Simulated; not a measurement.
# Pt on SrTiO3 (Tausonite) (100)

Aim: for SrTiO3 (Tausonite), cut and relax a (100) slab, then find where and how strongly Pt adsorbs.

Program: an electronic-structure code. Level of theory: DFT PBE+D3(BJ), scalar-relativistic, plane waves, PAW. These are calculated values, not measurements.

### Step 1. Starting point

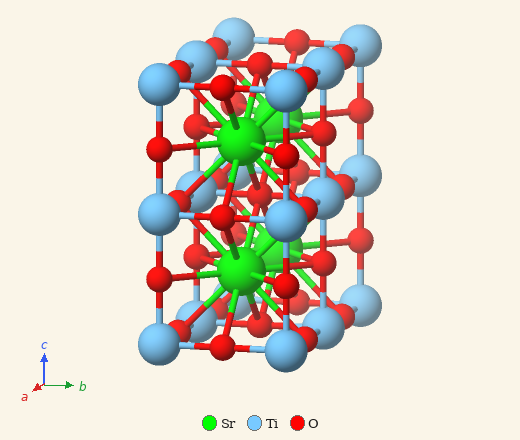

Start, viewed slightly off an axis; strontium green, titanium blue, oxygen red. 2×1×2 cells are drawn. Atoms on the faces are drawn again on the opposite ones.

As a file:

```cif
data_structure
_symmetry_space_group_name_H-M 'P 1'
_symmetry_Int_Tables_number 1
_cell_length_a 3.9098
_cell_length_b 3.9098
_cell_length_c 3.9098
_cell_angle_alpha 90.000
_cell_angle_beta 90.000
_cell_angle_gamma 90.000
_cell_volume 59.77
loop_
_atom_site_label
_atom_site_type_symbol
_atom_site_fract_x
_atom_site_fract_y
_atom_site_fract_z
_atom_site_occupancy
Sr1 Sr 0.50000 0.50000 0.50000 1
Ti1 Ti 0.00000 0.00000 0.00000 1
O1 O 0.50000 0.00000 0.00000 1
O2 O 0.00000 0.50000 0.00000 1
O3 O 0.00000 0.00000 0.50000 1
```

This cell was relaxed beforehand with the same method: volume 11.95 Å³/atom, gap on the mesh 1.88 eV.

### Step 2. Cutting the slab

Miller indices refer to the conventional cell of the relaxed bulk, Pm-3m (No. 221): a = 3.910 Å, b = 3.910 Å, c = 3.910 Å, α = 90.00°, β = 90.00°, γ = 90.00°.

A (100) slab, 5.9 Å thick as cut, with 17 Å of vacuum; its outer planes are TiO2 (top) and SrO (bottom).

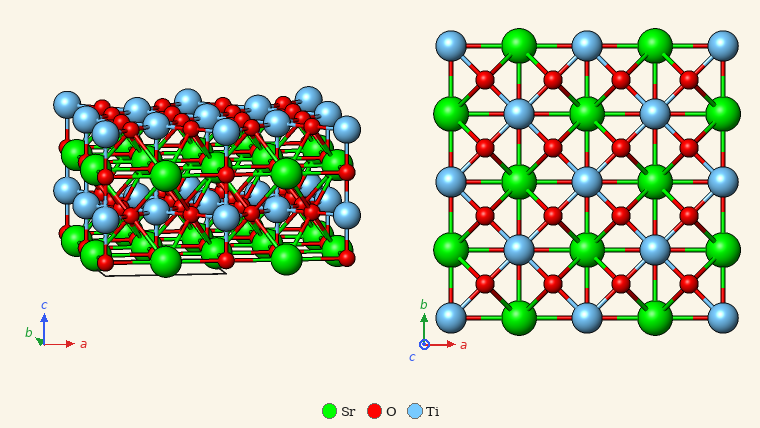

The slab as cut, seen from the side (left, normal up) and from above (right); strontium green, oxygen red, titanium blue. 2×2 surface cells are drawn, with atoms on the cell's edges repeated; the outline under the slab is one cell, and the vacuum is left out.

### Step 3. The clean surface, relaxed

input.yaml

```yaml
crystal:
  lattice:
    - [5.529309238, 0.0, 0.0]
    - [0.0, 5.529309238, 0.0]
    - [0.0, 0.0, 22.8647180862]
  atoms:
    - { symbol: Sr, position: [0.0, 0.5, 0.3717517954] }
    - { symbol: Sr, position: [0.5, 0.0, 0.3717517954] }
    - { symbol: O, position: [0.5, 0.5, 0.3717517954] }
    - { symbol: O, position: [0.0, 0.0, 0.3717517954] }
    - { symbol: Ti, position: [0.5, 0.5, 0.4572505985] }
    - { symbol: Ti, position: [0.0, 0.0, 0.4572505985] }
    - { symbol: O, position: [0.25, 0.75, 0.4572505985] }
    - { symbol: O, position: [0.75, 0.25, 0.4572505985] }
    - { symbol: O, position: [0.25, 0.25, 0.4572505985] }
    - { symbol: O, position: [0.75, 0.75, 0.4572505985] }
    - { symbol: Sr, position: [0.0, 0.5, 0.5427494015] }
    - { symbol: Sr, position: [0.5, 0.0, 0.5427494015] }
    - { symbol: O, position: [0.5, 0.5, 0.5427494015] }
    - { symbol: O, position: [0.0, 0.0, 0.5427494015] }
    - { symbol: Ti, position: [0.5, 0.5, 0.6282482046] }
    - { symbol: Ti, position: [0.0, 0.0, 0.6282482046] }
    - { symbol: O, position: [0.25, 0.75, 0.6282482046] }
    - { symbol: O, position: [0.75, 0.25, 0.6282482046] }
    - { symbol: O, position: [0.25, 0.25, 0.6282482046] }
    - { symbol: O, position: [0.75, 0.75, 0.6282482046] }
basis:
  ecutwfc: 420
kpoints:
  mp_grid: { grid: [5, 5, 1] }
hamiltonian:
  xc: pbe
  dispersion: d3bj
scf:
  occupations: { method: gaussian, width: 0.05 }
output:
  forces: true
  eigenvalues: true
  write_density: true
  write_potential: true
  elf: true
  volumetric_format: npy
relax:
  adjacent_minimum: "off"
  f_tol: 0.03
  max_steps: 70
  constraints: [{ sites: [0, 1, 2, 3, 4, 5, 6, 7, 8, 9] }]
efield:
  axis: 3
  dipole_correction: true
```

Command:

```console
> dft run input.yaml --threads 4 --pin off --max-ram 10240MiB --backend cpu --events-out ev --progress --plain --runs-dir out
```

The log of the run:

```text
Warning: RAYON_NUM_THREADS=4 ignored (pool sized by the plan → 4); use --threads N
Engine: dft, x86_64-unknown-linux-gnu
Pseudopotentials: kind: paw
Pseudopotential: Sr, paw, valence charge 10, recommended cutoff 420 eV (normal), Sr.paw
Pseudopotential: O, paw, valence charge 6, recommended cutoff 420 eV (normal), O.paw
Pseudopotential: Ti, paw, valence charge 12, recommended cutoff 420 eV (normal), Ti.paw
Functional definition: PBE
  parameter kappa = 0.804
  parameter beta = 0.06672455060314922
  exchange = pbe_x(kappa = kappa, mu = beta*pi^2/3)
  correlation = pbe_c(beta = beta)
Crystal: 20 atoms, lattice volume = 699.049 Å³
Basis set: ecut = 420 eV, 13657 PW (Γ), exchange–correlation on 80×80×320 points (8 copies of the dense FFT grid, shifted against one another)
Bands: 100, of which v1, the nominal top of the filled ones, is band 80 counted from 1 (79 counted from 0)
Symmetry: 16 space group operations
Space group: P4mm (ITA 99), of the structure as read, at distance tolerance 8.9e-5 Å
k-points: 6 of 25
Non-local potential: Sr, projectors of the file, l = 0: 3, l = 1: 2, l = 2: 2
Non-local potential: O, projectors of the file, l = 0: 2, l = 1: 2, l = 2: 1
Non-local potential: Ti, projectors of the file, l = 0: 3, l = 1: 2, l = 2: 3, l = 3: 1
PAW form: soft (Blöchl's): semilocal exchange-correlation on the pseudo side does not see the compensation charge
PAW one-centre angular grid: Sr, 110 points (default); XC on 64 Gauss nodes
PAW one-centre angular grid: O, 110 points (default); XC on 64 Gauss nodes
PAW one-centre angular grid: Ti, 590 points (default); XC on 64 Gauss nodes
Initial density: superposition of atomic densities (neutral atoms: chi_scale 0, normalization atom), corrected by the library's trained network
Initial wavefunctions: pseudopotential atomic-orbital guess
Functional: x = pbe(κ = 0.804, μ = 0.2195149727645171), c = pbe(β = 0.06672455060314922)
SCF iter   1: F=—  HF=-31017.208771 eV  |F-HF|=—  |Δ(HF+E_count)|=         —  Δρ=1.50e-3  dr2=2.49e-2  ethr=1.77e-3  p=-0.469 e·Å  D=-1.21e-1 V/Å  ΔV_dip=2.78 eV  dr2_dipole=1.92e-3  V_vac-E_F(+/−)=4.34/1.57 eV  ⟨swp⟩=10.7  Hψ=3216  notcnv=0  defer=6
efield: sawtooth ramp at fractional position 0.9500 (placed from the atoms, in the widest stretch of the axis that holds none; the zero of the levels goes with the place), width 0.1000; the density the first Hamiltonian is built on has a dipole p = -0.469 e·Å; the dipole correction subtracts the counter field D = -1.21e-1 V/Å, which shifts the + side's vacuum level by +2.78 eV against the − side's; the planar-averaged density in the ramp window peaks in size at 3.3e-5 e/Å³
preconditioner: auto → Resta (q_TF=auto, 2.134 Å⁻¹)  ε∞=2.9  [insulator: Δε(μ)=0.646 eV  Ē_g=11.249 eV  σ=0.050 eV  W_gap=1.00  n_scr=110 (ndim 8)  ℏωp=15.4 eV  f_vac=0.606  D(μ)=0.00/eV (n_scr^D=0)  ε∞_Penn≈2.9  vacuum switching on, ρ_ref=9.2e-3 e/Å³]
SCF iter   2: F=—  HF=-31017.214898 eV  |F-HF|=—  |Δ(HF+E_count)|=   6.13e-3  Δρ=9.43e-4  dr2=5.03e-3  ethr=1.56e-5  p=-0.462 e·Å  D=-1.20e-1 V/Å  ΔV_dip=2.74 eV  dr2_dipole=1.28e-4  V_vac-E_F(+/−)=4.26/1.52 eV  ⟨swp⟩=3.2  Hψ=1260  notcnv=0  defer=74
SCF iter   3: F=—  HF=-31017.215255 eV  |F-HF|=—  |Δ(HF+E_count)|=   3.58e-4  Δρ=5.64e-4  dr2=2.71e-3  ethr=3.15e-6  p=-0.475 e·Å  D=-1.23e-1 V/Å  ΔV_dip=2.81 eV  dr2_dipole=2.26e-5  V_vac-E_F(+/−)=4.27/1.46 eV  ⟨swp⟩=2.0  Hψ=882  notcnv=0  defer=74
SCF iter   4: F=—  HF=-31017.215721 eV  |F-HF|=—  |Δ(HF+E_count)|=   4.66e-4  Δρ=2.22e-4  dr2=3.90e-4  ethr=1.69e-6  p=-0.482 e·Å  D=-1.25e-1 V/Å  ΔV_dip=2.85 eV  dr2_dipole=2.81e-5  V_vac-E_F(+/−)=4.25/1.40 eV  ⟨swp⟩=2.0  Hψ=811  notcnv=0  defer=73
SCF iter   5: F=—  HF=-31017.215741 eV  |F-HF|=—  |Δ(HF+E_count)|=   1.98e-5  Δρ=1.26e-4  dr2=1.15e-4  ethr=2.44e-7  p=-0.486 e·Å  D=-1.26e-1 V/Å  ΔV_dip=2.88 eV  dr2_dipole=1.94e-6  V_vac-E_F(+/−)=4.26/1.38 eV  ⟨swp⟩=2.0  Hψ=852  notcnv=0  defer=68
SCF iter   6: F=-31017.215731 eV  HF=-31017.215728 eV  |F-HF|=2.55e-6  |Δ(HF+E_count)|=   1.25e-5  Δρ=3.47e-5  dr2=8.79e-6  ethr=1.41e-8  p=-0.488 e·Å  D=-1.26e-1 V/Å  ΔV_dip=2.89 eV  dr2_dipole=7.95e-8  V_vac-E_F(+/−)=4.26/1.37 eV  ⟨swp⟩=24.3  Hψ=7287  notcnv=0
SCF 1 converged in 6 iterations: F = -31017.215731 eV  dr2 = 8.79e-6
relax step   1: F+E_penalty+E_count = -31017.21573078 eV  Δ(F+E_penalty+E_count) = +0.000e0 eV  max|allowed force component| = 1.982e0 eV/Å  Δτ_max = 0.0000 Å  (6 SCF iters, dr2 threshold 2.25e-5 eV, accepted)
[... 12 lines left out ...]
relax step   2: F+E_penalty+E_count = -31017.42311576 eV  Δ(F+E_penalty+E_count) = -2.074e-1 eV  max|allowed force component| = 1.995e0 eV/Å  Δτ_max = 0.1959 Å  (6 SCF iters, dr2 threshold 1.00e-4 eV, accepted)
[... 12 lines left out ...]
relax step   3: F+E_penalty+E_count = -31016.98603023 eV  Δ(F+E_penalty+E_count) = +4.371e-1 eV  max|allowed force component| = 4.742e0 eV/Å  Δτ_max = 0.1296 Å  (8 SCF iters, dr2 threshold 1.00e-4 eV, rejected (line search))
[... 21 lines left out ...]
relax step   4: F+E_penalty+E_count = -31017.55731814 eV  Δ(F+E_penalty+E_count) = -1.342e-1 eV  max|allowed force component| = 1.121e-1 eV/Å  Δτ_max = 0.0476 Å  (14 SCF iters, accepted)
[... 14 lines left out ...]
relax step   5: F+E_penalty+E_count = -31017.55848926 eV  Δ(F+E_penalty+E_count) = -1.171e-3 eV  max|allowed force component| = 2.445e-2 eV/Å  Δτ_max = 0.0067 Å  (9 SCF iters, accepted)
WARN: The output density's exchange-correlation potential varies sharply where the density is thin. Do not read a vacuum level from v_tot or v_xc, or from such a field of the output density. On a cell that repeats whose density bears no net charge and no dipole along the vacuum's axis use v_es (v_loc + v_h of the components); under efield.dipole_correction with no amplitude use v_es + v_field, which holds any external_charges[].barrier, or the levels of the report's work_function block, which leave it out; under a non-zero efield.amplitude the vacuum is tilted and has no level; on a cell that repeats and bears such a dipole with no correction it is tilted too, and efield.dipole_correction with no amplitude gives each side of its ramp a level where efield: is served; in a cell that repeats whose density bears a net charge (total_charge, or a fill off its count) it is curved and has none; of a slab under crystal.periodic whose density bears no net charge use v_es, which has a level on each side, short of where the two are joined; of another it falls or rises all the way out and has none; of a slab beside external_charges read slab_vacuum_level instead, which it has where they leave it neutral. The grid or the basis barely resolves most such structure, and the values can differ between equally converged runs; as a rule a tighter scf.convergence.dr2_threshold does not remove it. Where the density itself ripples (under the LDA too) a higher basis.ecutwfc lessens it. The files hold the spikes' plane waves up to the density's cutoff. Files: v_tot_of_output_density and the like, and their columns of v_z.tsv (output.write_potential); v_xc_of_output_density and the like, and their columns of v_comp_z.tsv (output.write_potential_components). Measured: with its Gaussian average of σ = 0.25 Å subtracted twice, the exchange-correlation potential is over 0.1 eV at 144 of the grid points where the equally averaged density (valence and model cores) is under 1e-3 e/Å³, and 0.243 eV at the most among them, at an averaged density of 3.1e-7 e/Å³. The input density's (outcome.potential() and, of a run that writes arrays, v_tot and v_xc) is over 0.1 eV, so measured, at 94 points of its own thin density, 0.255 eV at the most. See output.write_potential in the manual, Limitations
SCF converged after 9 iterations
Free energy (F): -31017.558489 eV
Harris-Foulkes:  -31017.558489 eV  (|F-HF|=1.02e-10)
Internal energy: -31017.558489 eV  (E = F + TS)
E sigma→0 (E₀):  -31017.558489 eV
Fermi energy:    1.765283 eV
Dipole field:    D = -0.149348 V/Å  (p = -0.576959 e·Å, saw-weighted, corrected)
Work function:   Φ+ = 4.8266 eV   Φ− = 1.4118 eV
Levels:          The Fermi level and band energies are counted from a zero that moves with the ramp; work functions are not
--- Per-component energies (eV) ---
  E_band       = -2324.802699
  E_kinetic    = 4172.010943
  E_local      = -137612.161989  (includes V_loc(G=0)·N_el)
  E_nonlocal   = 1392.529341
  E_hartree    = 66626.099955
  E_xc         = -1978.706432
  E_vxc        = -2278.989900  (∫ρ·V_xc dr)
  E_paw        = -16853.342542  (= ΣΔE_a)
  E_vpaw       = -1255.628043  (= ΣTr[D̂ρ^β])
  E_aug_tail   = 0.029814  (compensation charges beyond the density's cutoff)
  E_efield     = 0.043084  (sawtooth field / dipole correction)
  E_vefield    = 5.204660  (∫n·V_field dr)
  E_ewald      = 53239.651572
  E_disp       = -3.712235  (pairwise vdW)
  E_smearing   = -0.000000  (= −TS)
  E_closure    = -0.000000  (closes the sum)
  Σ components = -31017.558489   (vs F -31017.558489, Δ=0.00e0)
--- Forces (eV/Å), atoms counted from 1 ---
  atom   1  Sr     0.00000000     0.00000000     1.63517290
  atom   2  Sr     0.00000000     0.00000000     1.63517290
  atom   3  O     -0.00000000     0.00000000    -0.80258337
  atom   4  O     -0.00000000     0.00000000    -0.80258337
  atom   5  Ti    -0.00000000     0.00000000    -0.96174544
  atom   6  Ti    -0.00000000     0.00000000    -0.96174544
  atom   7  O      0.00000000    -0.00000000     0.06191673
  atom   8  O      0.00000000    -0.00000000     0.06191673
  atom   9  O      0.00000000    -0.00000000     0.06191673
  atom  10  O      0.00000000    -0.00000000     0.06191673
  atom  11  Sr    -0.00000000     0.00000000    -0.01267548
  atom  12  Sr    -0.00000000     0.00000000    -0.01267548
  atom  13  O     -0.00000000    -0.00000000    -0.01088138
  atom  14  O     -0.00000000    -0.00000000    -0.01088138
  atom  15  Ti    -0.00000000    -0.00000000    -0.02002236
  atom  16  Ti    -0.00000000    -0.00000000    -0.02002236
  atom  17  O      0.00000000    -0.00000000     0.02444831
  atom  18  O      0.00000000    -0.00000000     0.02444831
  atom  19  O      0.00000000    -0.00000000     0.02444831
  atom  20  O      0.00000000    -0.00000000     0.02444831
  max |Σ_I F_I| component: 1.01e-5 eV/Å
--- Band table (eV; the first three rows and the last of 6) ---
  k-point 0: bands = ["-55.9461", "-55.9437", "-55.7006", "-55.6983", "-33.4661", "-33.4299", "-32.2641", "-32.2641", "-32.2577", "-32.2299", "-32.1983", "-32.1983", "-32.1809", "-32.1631", "-31.9832", "-31.9800", "-31.9281", "-31.9281", "-31.8657", "-31.8657", "-17.0345", "-16.4020", "-16.2935", "-16.0274", "-16.0274", "-15.9583", "-15.8874", "-15.5859", "-15.3602", "-15.3168", "-15.3168", "-15.3043", "-15.3043", "-15.2919", "-15.2003", "-15.1975", "-15.0251", "-15.0251", "-14.0478", "-14.0440", "-14.0440", "-13.7833", "-13.7833", "-13.5752", "-3.9773", "-3.7656", "-3.6578", "-3.3689", "-3.3525", "-3.2133", "-3.0875", "-3.0419", "-3.0419", "-2.6738", "-2.3402", "-2.3402", "-2.0786", "-2.0734", "-2.0734", "-1.8561", "-1.8561", "-1.2223", "-1.2223", "-1.1788", "-1.1738", "-1.1117", "-0.7316", "-0.7137", "-0.7137", "-0.5618", "-0.5618", "-0.1868", "-0.0287", "-0.0287", "0.1414", "0.1414", "0.5125", "0.5846", "0.5846", "1.3022", "2.2283", "2.4681", "2.8711", "2.8711", "2.8939", "3.8600", "3.9107", "3.9107", "4.4314", "4.4314", "4.6872", "4.7858", "4.7973", "4.8653", "4.8653", "5.0367", "5.0659", "5.1992", "5.3112", "5.4330"]
[... 3 lines left out ...]
--- Relaxed structure (5 steps of the walk, 4 accepted, 0 SCFs on fresh bases) ---
  F+E_penalty+E_count = -31017.55848926 eV   max|allowed force component| = 2.445e-2 eV/Å
  atoms:
    - { symbol: Sr, position: [0.0, 0.49999999999999994, 0.37175179540000003] }
    - { symbol: Sr, position: [0.49999999999999994, 0.0, 0.37175179540000003] }
    - { symbol: O, position: [0.49999999999999994, 0.49999999999999994, 0.37175179540000003] }
    - { symbol: O, position: [0.0, 0.0, 0.37175179540000003] }
    - { symbol: Ti, position: [0.49999999999999994, 0.49999999999999994, 0.4572505985] }
    - { symbol: Ti, position: [0.0, 0.0, 0.4572505985] }
    - { symbol: O, position: [0.24999999999999997, 0.75, 0.4572505985] }
    - { symbol: O, position: [0.75, 0.24999999999999997, 0.4572505985] }
    - { symbol: O, position: [0.24999999999999997, 0.24999999999999997, 0.4572505985] }
    - { symbol: O, position: [0.75, 0.75, 0.4572505985] }
    - { symbol: Sr, position: [6.188725883769851e-18, 0.49999999999999994, 0.5504523677824659] }
    - { symbol: Sr, position: [0.49999999999999994, -2.1116471850778436e-34, 0.5504523677824659] }
    - { symbol: O, position: [0.49999999999999994, 0.49999999999999994, 0.5447129548729188] }
    - { symbol: O, position: [1.5775602719185239e-18, 9.360910201891472e-35, 0.5447129548729188] }
    - { symbol: Ti, position: [0.49999999999999994, 0.49999999999999994, 0.6253032870119912] }
    - { symbol: Ti, position: [-2.366009019663598e-18, -5.442389652262483e-35, 0.6253032870119912] }
    - { symbol: O, position: [0.24999999999999997, 0.75, 0.6292477747792055] }
    - { symbol: O, position: [0.75, 0.24999999999999997, 0.6292477747792055] }
    - { symbol: O, position: [0.24999999999999997, 0.24999999999999997, 0.6292477747792055] }
    - { symbol: O, position: [0.75, 0.75, 0.6292477747792055] }
```

Run time: 64 s. Hardware: 4 threads of Intel Xeon Platinum 8375C at 2.90GHz (Ice Lake), shared host; peak memory 1.8 GiB.

Step by step:

| step | energy from step 1 (eV/cell) | largest force component (eV/Å) |
| --- | --- | --- |
| 1 | 0.0000 | 1.9824 |
| 2 | -0.2074 | 1.9949 |
| 3 | 0.2297 | 4.7421 |
| 4 | -0.3416 | 0.1121 |
| 5 | -0.3428 | 0.0244 |

Step 1 is the start. Step 3 was tried and not accepted.

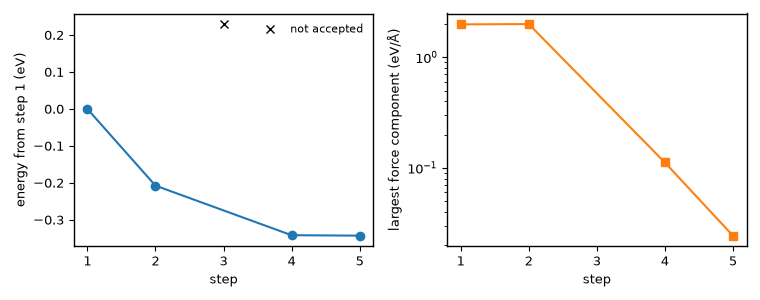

Energy and largest force along the relaxation.

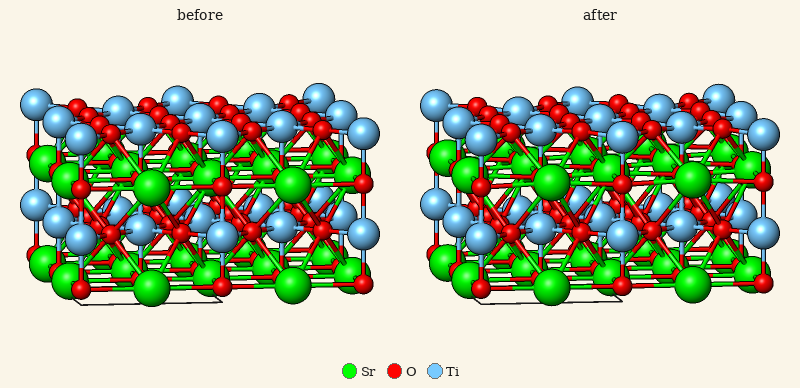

The structure before (left) and after (right) the relaxation, drawn at the same scale.

The cell repeats along c, and a dipole correction in the vacuum removes the field between the copies.

Atoms 1, 2, 3, 4, 5, 6, 7, 8, 9, 10 (counted from 1; the input counts from 0) are held at their places.

Read from this run: gap on the mesh 0.93 eV; ionisation potential 5.29 eV (top face), 1.87 eV (bottom face); electron affinity 4.36 eV (top face), 0.95 eV (bottom face); dipole along +c -0.577 e·Å per cell.

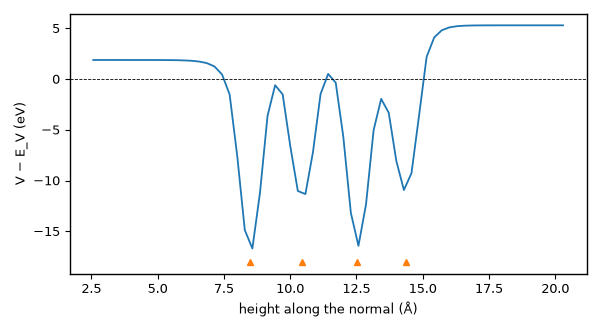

Plane-averaged electrostatic potential energy of an electron across the slab, counted from the valence-band top; triangles mark the atomic planes. The flat parts are the vacuum levels.

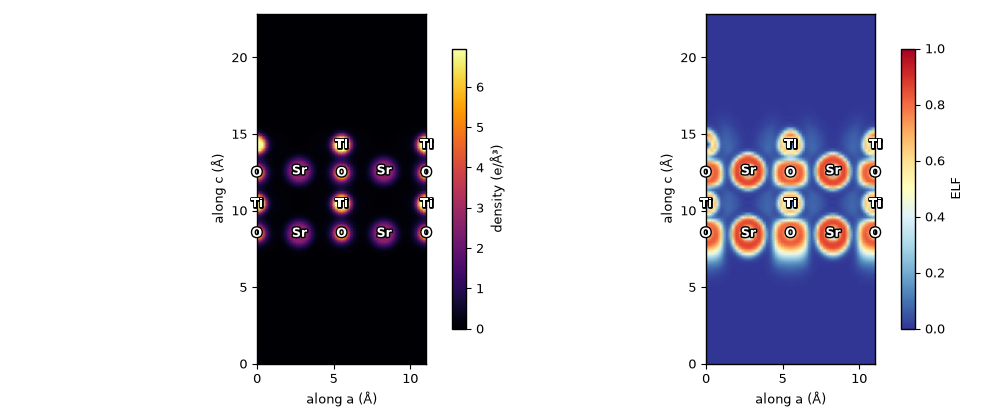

Density (left) and ELF (right) in a lattice plane of the grid's cell (edges 5.53 and 22.86 Å, at 0.000 of the third edge), which holds Sr and O and Ti. Only atoms in the plane are labelled; the density scale stops at 6.95 e/Å³. Both are smooth fields of the valence electrons: close to the nuclei they are not physical.

The highest ELF values outside the cores: 0.83 in the shell around O, 0.6 Å from O; 0.83 beside O, off the lines to its neighbours, 0.7 Å from O.

[end of part 1 of 3]
